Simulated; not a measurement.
# BiPbBrO2: geometry relaxation

The run: geometry relaxation of BiPbBrO2 (I4mm, 5 atoms in the cell). Method and program: DFT PBEsol, scalar-relativistic, plane waves, PAW, no spin polarisation.

The structure derives from a Materials Project entry.

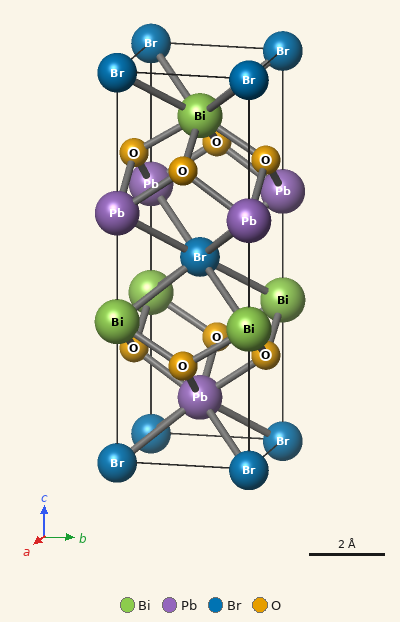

**Figure 1.** The input geometry (ball-and-stick view of the cell 2 times as large as that of the calculation, set on its symmetry axes, seen slightly off an axis). An atom can appear more than once, as a periodic image.

Input file
```yaml
crystal:
  lattice:
    - [-1.8276625052, 1.8276625052, 5.3758456996]
    - [1.8276625052, -1.8276625052, 5.3758456996]
    - [1.8276625052, 1.8276625052, -5.3758456996]
  atoms:
    - { symbol: Bi, position: [0.358568277, 0.358568277, 0.0] }
    - { symbol: Pb, position: [0.6365901281, 0.6365901281, 0.0] }
    - { symbol: Br, position: [0.996479659, 0.996479659, 0.0] }
    - { symbol: O, position: [0.754180468, 0.254180468, 0.5] }
    - { symbol: O, position: [0.254180468, 0.754180468, 0.5] }
basis:
  ecutwfc: 420
kpoints:
  mp_grid: { grid: [8, 8, 8] }
hamiltonian:
  xc: pbesol
scf:
  occupations: { method: gaussian, width: 0.1 }
output:
  forces: true
  stress: true
  eigenvalues: true
relax:
  adjacent_minimum: "off"
  f_tol: 0.05
  max_steps: 60
  cell: { stress_tol: 0.43, p_target: 43.0 }
```

Launch command:
```bash
dft run input.yaml --threads 4 --pin off --max-ram 10240MiB --backend cpu --events-out ev --progress --plain --runs-dir out
```

Log
```
basis.fft_grid_basis auto: the FFT boxes are laid along the combinations [[1, 0, 1], [0, 1, 1], [0, 0, 1]] of the cell's own vectors, 3.655, 3.655 and 5.965 Å long. The dense box has 25×25×40 points. Along the cell's own vectors, as sized, it would have 40×40×40, 2.56 times as many. Of the 8 symmetry operations that the crystal satisfies within crystal.symmetry.tolerance (time reversal apart; of a slab, those that keep its plane) the dense box along the cell's own vectors carries 8, and the one as laid loses 6 of those. basis.fft_grid_basis: typed keeps the cell's own vectors: state it where this run's energies or levels are differenced outside the engine with another run's, or held beside a run that keeps those vectors.
Engine: dft, aarch64-unknown-linux-gnu
Pseudopotentials: kind: paw
Pseudopotential: Bi, paw, valence charge 15, recommended cutoff 420 eV (normal), Bi.paw
Pseudopotential: Pb, paw, valence charge 14, recommended cutoff 420 eV (normal), Pb.paw
Pseudopotential: Br, paw, valence charge 7, recommended cutoff 420 eV (normal), Br.paw
Pseudopotential: O, paw, valence charge 6, recommended cutoff 420 eV (normal), O.paw
Functional definition: PBEsol
  exchange = pbesol_x
  correlation = pbesol_c
Crystal: 5 atoms, lattice volume = 71.829 Å³
Basis set: ecut = 420 eV, 1381 PW (Γ), FFT grids on a1+a3, a2+a3, a3, exchange–correlation on 50×50×80 points (8 copies of the dense FFT grid, shifted against one another)
Bands: 29, of which v1, the nominal top of the filled ones, is band 24 counted from 1 (23 counted from 0)
Symmetry: 8 space group operations
Space group: I4mm (ITA 107), of the structure as read, at distance tolerance 4.2e-5 Å
k-points: 59 of 512 (time reversal used)
Non-local potential: Bi, projectors of the file, l = 0: 2, l = 1: 2, l = 2: 2, l = 3: 2
Non-local potential: Pb, projectors of the file, l = 0: 2, l = 1: 2, l = 2: 2, l = 3: 2
Non-local potential: Br, projectors of the file, l = 0: 2, l = 1: 2, l = 2: 2
Non-local potential: O, projectors of the file, l = 0: 2, l = 1: 2, l = 2: 1
PAW form: soft (Blöchl's): semilocal exchange-correlation on the pseudo side does not see the compensation charge
PAW frozen core: Bi, regenerated for the run's functional, and the local potential with it (the file was generated under x = pbe(κ = 0.804, μ = 0.2195149727645171), c = pbe(β = 0.06672455060314922))
PAW frozen core: Pb, regenerated for the run's functional, and the local potential with it (the file was generated under x = pbe(κ = 0.804, μ = 0.2195149727645171), c = pbe(β = 0.06672455060314922))
PAW frozen core: Br, regenerated for the run's functional, and the local potential with it (the file was generated under x = pbe(κ = 0.804, μ = 0.2195149727645171), c = pbe(β = 0.06672455060314922))
PAW frozen core: O, regenerated for the run's functional, and the local potential with it (the file was generated under x = pbe(κ = 0.804, μ = 0.2195149727645171), c = pbe(β = 0.06672455060314922))
PAW one-centre angular grid: Bi, 590 points (default); XC on 64 Gauss nodes
PAW one-centre angular grid: Pb, 590 points (default); XC on 64 Gauss nodes
PAW one-centre angular grid: Br, 110 points (default); XC on 64 Gauss nodes
PAW one-centre angular grid: O, 110 points (default); XC on 64 Gauss nodes
Initial density: superposition of atomic densities (neutral atoms: chi_scale 0, normalization atom), corrected by the library's trained network
Initial wavefunctions: pseudopotential atomic-orbital guess
Functional: x = pbesol(κ = 0.804, μ = 0.12345679012345678), c = pbesol(β = 0.046)
SCF iter   1: F=—  HF=-27853.531001 eV  |F-HF|=—  |Δ(HF+E_count)|=         —  Δρ=1.17e-2  dr2=7.62e-2  ethr=1.77e-3  ⟨swp⟩=8.1  Hψ=8817  notcnv=0
preconditioner: auto → Resta (q_TF=auto, 2.551 Å⁻¹)  ε∞=4.0  [insulator: Δε(μ)=1.474 eV  Ē_g=17.471 eV  σ=0.100 eV  W_gap=1.00  n_scr=24 (ndim 8)  ℏωp=30.4 eV  f_vac=0.000  D(μ)=0.00/eV (n_scr^D=0)  ε∞_Penn≈4.0]
SCF iter   2: F=—  HF=-27853.511927 eV  |F-HF|=—  |Δ(HF+E_count)|=   1.91e-2  Δρ=3.03e-3  dr2=1.09e-2  ethr=1.59e-4  ⟨swp⟩=2.0  Hψ=3437  notcnv=0  defer=46
SCF iter   3: F=—  HF=-27853.510108 eV  |F-HF|=—  |Δ(HF+E_count)|=   1.82e-3  Δρ=1.57e-3  dr2=2.27e-3  ethr=2.27e-5  ⟨swp⟩=2.2  Hψ=2351  notcnv=0  defer=46
SCF iter   4: F=—  HF=-27853.509750 eV  |F-HF|=—  |Δ(HF+E_count)|=   3.59e-4  Δρ=4.69e-4  dr2=2.27e-4  ethr=4.72e-6  ⟨swp⟩=3.0  Hψ=3341  notcnv=0  defer=46
SCF iter   5: F=—  HF=-27853.509731 eV  |F-HF|=—  |Δ(HF+E_count)|=   1.87e-5  Δρ=1.09e-4  dr2=1.04e-5  ethr=4.73e-7  ⟨swp⟩=2.4  Hψ=2578  notcnv=0  defer=46
SCF iter   6: F=—  HF=-27853.509719 eV  |F-HF|=—  |Δ(HF+E_count)|=   1.15e-5  Δρ=2.07e-5  dr2=3.29e-7  ethr=2.17e-8  ⟨swp⟩=2.4  Hψ=3106  notcnv=0  defer=46
SCF iter   7: F=-27853.509719 eV  HF=-27853.509719 eV  |F-HF|=6.29e-9  |Δ(HF+E_count)|=   9.36e-8  Δρ=4.48e-6  dr2=1.41e-8  ethr=2.08e-10  ⟨swp⟩=11.5  Hψ=9812  notcnv=0
SCF 1 converged in 7 iterations: F = -27853.509719 eV  dr2 = 1.41e-8
  greatest PAW one-centre occupation: 0.992 electrons in one spin orbital (limit 2), on the Bi atom at site 0 (counted from 0), in its partial waves of l = 2
relax step   1: F+E_penalty+E_count = -27853.50971933 eV  Δ(F+E_penalty+E_count) = +0.000e0 eV  max|allowed force component| = 6.581e-3 eV/Å  Δτ_max = 0.0000 Å  P = +42.949 GPa  Ω = 71.829 Å³  (7 SCF iters, dr2 threshold 1.00e-7 eV, accepted)
Initial density: handed on by an earlier stage of this run
Initial wavefunctions: pseudopotential atomic-orbital guess (no wavefunctions were taken with the density)
iter 1 solved again at ethr=6.67e-8 eV; its pass at ethr=3.10e-3 eV (dr2=3.20e-5 eV) is discarded
SCF iter   1: F=—  HF=-27853.509728 eV  |F-HF|=—  |Δ(HF+E_count)|=         —  Δρ=4.57e-6  dr2=1.50e-8  ethr=6.67e-8  ⟨swp⟩=5.5  Hψ=15288  notcnv=0
preconditioner: auto → Resta (q_TF=auto, 2.551 Å⁻¹)  ε∞=4.0  [insulator: Δε(μ)=1.531 eV  Ē_g=17.493 eV  σ=0.100 eV  W_gap=1.00  n_scr=24 (ndim 8)  ℏωp=30.4 eV  f_vac=0.000  D(μ)=0.00/eV (n_scr^D=0)  ε∞_Penn≈4.0]
SCF iter   2: F=—  HF=-27853.509719 eV  |F-HF|=—  |Δ(HF+E_count)|=   9.14e-6  Δρ=2.01e-6  dr2=3.31e-9  ethr=7.70e-12  ⟨swp⟩=7.9  Hψ=12187  notcnv=0
SCF iter   3: F=-27853.509719 eV  HF=-27853.509719 eV  |F-HF|=6.91e-11  |Δ(HF+E_count)|=  5.57e-10  Δρ=1.15e-6  dr2=8.34e-10  ethr=6.89e-12  ⟨swp⟩=3.8  Hψ=7404  notcnv=0
SCF 2 converged in 3 iterations: F = -27853.509719 eV  dr2 = 8.34e-10
relax step   2: F+E_penalty+E_count = -27853.50971934 eV  Δ(F+E_penalty+E_count) = -5.406e-9 eV  max|allowed force component| = 6.555e-3 eV/Å  Δτ_max = 0.0000 Å  P = +42.949 GPa  Ω = 71.829 Å³  stress off target by 5.65e-2 GPa  SCF on the basis re-selected at this cell (its energy is not comparable with the rows above)  (3 SCF iters)
```

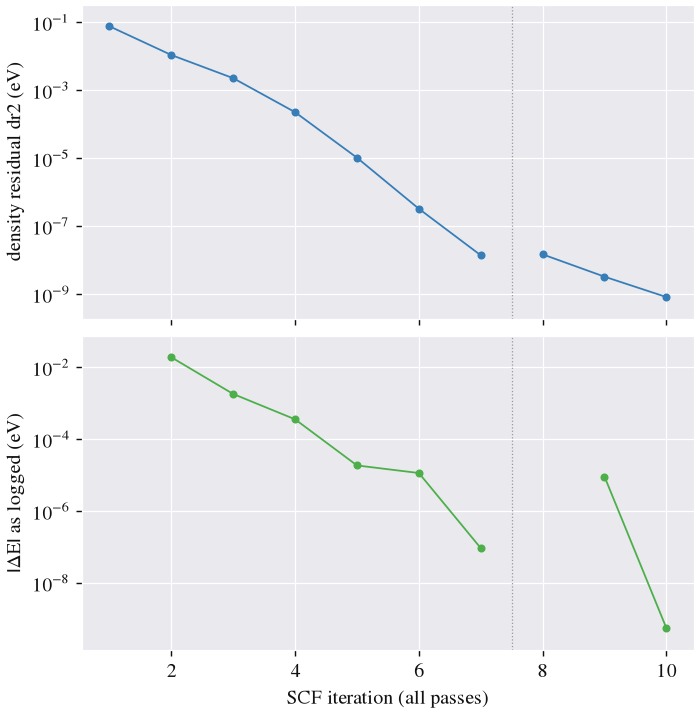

**Figure 2.** Convergence of the self-consistent field: density residual dr2 and size of the energy change against the SCF iteration. The dotted lines part the SCF passes of the relaxation: geometry steps, rejected trials and re-solves on a re-selected basis. The passes take 7 and 3 iterations.

```
basis re-selected at this cell: Δ(F+E_penalty+E_count) = -5.406e-9 eV, ΔP = +0.000 GPa vs the last step (what re-selecting the basis moved, of the pressure what is left beyond the Pulay correction that the steps carried, after the strain that the cell walked since its last selection, with what the two solves' SCF thresholds leave and, on support functions, any second-order correction that the steps lacked; it is no measure of the basis error at this ecutwfc). This SCF's stress stands 5.65e-2 GPa from its target on what of the cell is left free (relax.cell.stress_tol is 4.30e-1 GPa) and its largest allowed force component is 6.56e-3 eV/Å (relax.f_tol is 5.00e-2 eV/Å): within both
SCF converged after 3 iterations
Free energy (F): -27853.509719 eV
Harris-Foulkes:  -27853.509719 eV  (|F-HF|=6.91e-11)
Internal energy: -27853.509719 eV  (E = F + TS)
E sigma→0 (E₀):  -27853.509719 eV
Fermi energy:    15.035555 eV
--- Per-component energies (eV) ---
  E_band       = 90.152933
  E_kinetic    = 1101.081011
  E_local      = -2955.573023  (includes V_loc(G=0)·N_el)
  E_nonlocal   = 1090.995338
  E_hartree    = 1072.151576
  E_xc         = -788.203143
  E_vxc        = -582.901635  (∫ρ·V_xc dr)
  E_paw        = -23274.768074  (= ΣΔE_a)
  E_vpaw       = -707.755651  (= ΣTr[D̂ρ^β])
  E_aug_tail   = 0.004309  (compensation charges beyond the density's cutoff)
  E_ewald      = -4099.512428
  E_core_change = 0.314715  (= ΣΔE_core)
  E_smearing   = -0.000000  (= −TS)
  E_closure    = 0.000000  (closes the sum)
  Σ components = -27853.509719   (vs F -27853.509719, Δ=0.00e0)
--- Forces (eV/Å), atoms counted from 1 ---
  atom   1  Bi    -0.00000000    -0.00000000     0.00655498
  atom   2  Pb     0.00000000     0.00000000     0.00268159
  atom   3  Br    -0.00000000     0.00000000    -0.00083643
  atom   4  O     -0.00000000     0.00000000    -0.00420040
  atom   5  O      0.00000000    -0.00000000    -0.00420040
  max |Σ_I F_I| component: 6.50e-7 eV/Å
--- Stress (GPa, compression-positive) ---
       42.943485      -0.000000       0.000000
       -0.000000      42.943485      -0.000000
        0.000000      -0.000000      42.960696
  P = ⅓ Tr σ = 42.9492 GPa (429.492 kbar)
--- Band table (eV; the first three rows and the last of 59) ---
  k-point 0: bands = ["-8.7541", "-8.3585", "-8.3555", "-8.3555", "-8.2371", "-6.4639", "-3.6481", "-2.0849", "-1.6833", "-1.6671", "-1.6671", "-1.4540", "-0.7020", "3.8226", "7.6498", "8.3180", "8.3180", "10.4774", "10.4774", "11.3050", "11.4828", "11.9311", "11.9311", "14.0142", "15.7964", "19.0789", "20.2933", "20.2933", "20.9886"]
  k-point 1: bands = ["-8.7218", "-8.4305", "-8.3638", "-8.3311", "-8.2502", "-6.2005", "-3.7547", "-2.1734", "-1.6860", "-1.6526", "-1.4918", "-1.3450", "-0.7155", "3.8646", "6.5757", "7.7943", "8.7446", "9.6947", "10.5825", "11.5925", "11.6088", "11.9985", "12.0669", "14.2656", "16.7727", "18.5874", "19.7492", "20.0851", "20.3303"]
  k-point 2: bands = ["-8.6606", "-8.5420", "-8.3594", "-8.3026", "-8.2865", "-5.5315", "-4.0349", "-2.1446", "-1.6563", "-1.6032", "-1.5182", "-0.8737", "-0.7787", "3.5982", "5.7434", "7.1830", "8.2835", "8.6632", "10.1392", "11.4682", "11.8062", "12.3212", "12.8516", "14.1843", "16.6170", "18.3908", "19.0773", "21.2593", "21.4632"]
  k-point 58: bands = ["-8.7554", "-8.3643", "-8.3572", "-8.3572", "-8.2370", "-6.3497", "-3.6421", "-2.5032", "-1.6505", "-1.6505", "-1.6131", "-1.4544", "-0.7058", "4.3881", "7.4073", "7.8633", "7.8633", "11.3164", "11.3164", "11.5079", "11.7442", "11.9412", "11.9412", "13.3367", "16.6211", "18.4669", "18.4669", "18.7084", "20.1302"]
--- Relaxed structure (1 steps of the walk, 1 accepted, 1 SCFs on fresh bases) ---
  F+E_penalty+E_count = -27853.50971934 eV   max|allowed force component| = 6.555e-3 eV/Å   (the final SCF, on the basis selected at the relaxed cell)
  cell:  # Å, volume = 71.8288 Å³
    - [-1.8276625052, 1.8276625052, 5.3758456996]
    - [1.8276625052, -1.8276625052, 5.3758456996]
    - [1.8276625052, 1.8276625052, -5.3758456996]
  atoms:
    - { symbol: Bi, position: [0.35856827700000005, 0.35856827700000005, 0.0] }
    - { symbol: Pb, position: [0.6365901281000002, 0.6365901281000002, 0.0] }
    - { symbol: Br, position: [0.9964796590000001, 0.9964796590000001, 0.0] }
    - { symbol: O, position: [0.7541804680000002, 0.254180468, 0.5000000000000001] }
    - { symbol: O, position: [0.254180468, 0.7541804680000002, 0.5000000000000001] }
```

Trajectory as extended XYZ (Å, eV, eV/Å), 2 frames, from step=1 to step=2
```
5
Lattice="-1.8277 1.8277 5.3758 1.8277 -1.8277 5.3758 1.8277 1.8277 -5.3758" Properties=species:S:1:pos:R:3:forces:R:3 step=1 energy=-27853.50972 pressure_GPa=42.95
Bi    0.0000    0.0000    3.8552    0.0000   0.0000   0.0066
Pb    0.0000    0.0000    6.8444    0.0000   0.0000   0.0026
Br    0.0000    0.0000   10.7138    0.0000   0.0000  -0.0008
O     0.0000    1.8277    2.7329    0.0000   0.0000  -0.0042
O     1.8277    0.0000    2.7329    0.0000   0.0000  -0.0042
5
Lattice="-1.8277 1.8277 5.3758 1.8277 -1.8277 5.3758 1.8277 1.8277 -5.3758" Properties=species:S:1:pos:R:3:forces:R:3 step=2 energy=-27853.50972 pressure_GPa=42.95
Bi    0.0000    0.0000    3.8552    0.0000   0.0000   0.0066
Pb    0.0000    0.0000    6.8444    0.0000   0.0000   0.0027
Br    0.0000    0.0000   10.7138    0.0000   0.0000  -0.0008
O     0.0000    1.8277    2.7329    0.0000   0.0000  -0.0042
O     1.8277    0.0000    2.7329    0.0000   0.0000  -0.0042
```

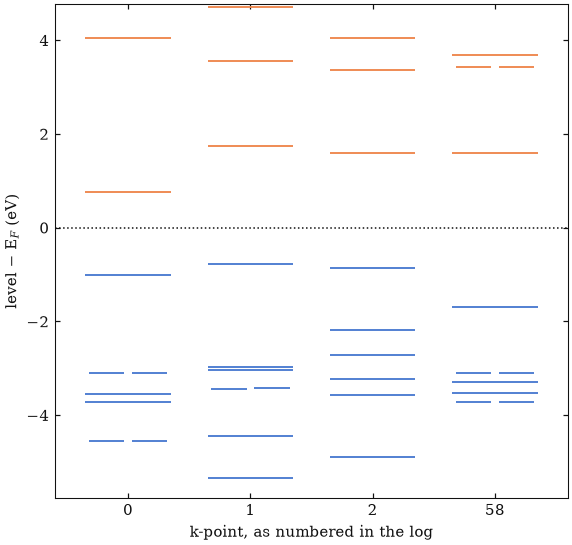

**Figure 3.** Kohn–Sham levels near the Fermi level (dotted) at the few k-points that the log prints; levels within 0.02 eV of each other stand side by side. Among these points the highest filled and lowest empty levels are 1.53 eV apart, which is the gap on the mesh.

Results in brief

| quantity | value |
| --- | --- |
| outcome | converged |
| space group (tolerance 0.01 Å) | I4mm (107) |
| electrons treated | 48 |
| free energy | −27853.5097 eV |
| Fermi energy | 15.036 eV |
| gap on the k-point mesh | 1.53 eV |
| pressure | 42.95 GPa |
| final volume | 71.83 Å³ |
| largest force (length of the vector) at the end | 0.007 eV/Å |
| final cell | a = 5.965 Å, b = 5.965 Å, c = 5.965 Å, α = 144.32°, β = 144.32°, γ = 51.36° |
| hardware | 4 threads of Arm Neoverse N1, 98 GiB of memory available, shared host |
| wall time | 13 s (CPU time 50 s) |
| peak memory | 0.44 GiB |

Notes

Spin–orbit coupling is left out, which matters for Bi and Pb. The cell was relaxed to the target pressure of the input; what is minimised is then the enthalpy E + pV.
